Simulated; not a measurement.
# A sum rule for Sr₂GaSbO₆

Sr₂GaSbO₆ in the cubic space group Fm3̄m, with a = 7.977 Å. The run used PBE, from independent transitions between the bands, on a mesh of 6 × 6 × 6 k-points, with Gaussian lines of 0.17 eV full width.

By the Kramers–Kronig relation, ε₂ at all energies fixes ε₁ at zero, which with the ions held still is ε∞.

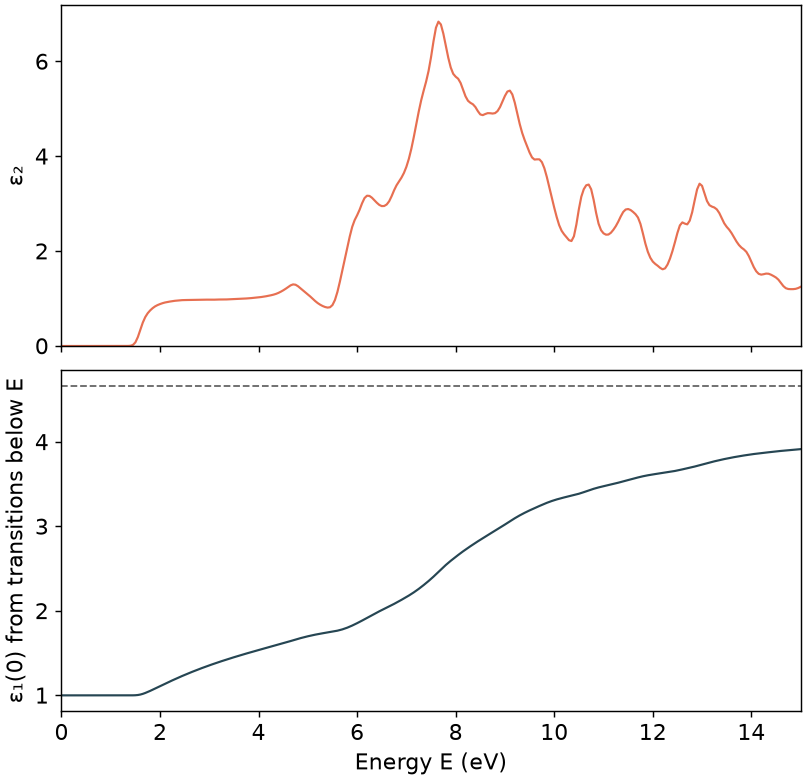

The lower curve adds up the transitions by ε₁(0) = 1 + (2/π) ∫ ε₂(E)/E dE, from zero to the energy on the axis. The dashed line marks where the run's own curve of ε₁ starts, 4.66. Half of what exceeds 1 is reached at 8.5 eV; transitions above 10 eV add 1.35. The integral ends at 3.91; the missing 0.75 belongs to transitions beyond the plot. Weighted with E instead of 1/E, the same integral counts electrons: up to 15 eV it comes to 18.0 electrons for each Sr₂GaSbO₆.

Local fields, left out here, as a rule lower ε∞. The attraction between electron and hole is left out; it would move strength to lower energies. Two errors of the gap work against each other: PBE as a rule makes it too small, and leaving out spin–orbit coupling, which is sizeable for Sb, as a rule makes it too large. The run says nothing on whether this crystal structure is the stable one.

Unless a measurement is named, the values are calculated.

Run time: 82 s on 4 threads of Arm Neoverse N1, shared host (SCF and optical response, PBE, Sr2GaSbO6, 10 atoms, k-mesh 5×5×5, cutoff 420 eV, dense mesh 6×6×6).
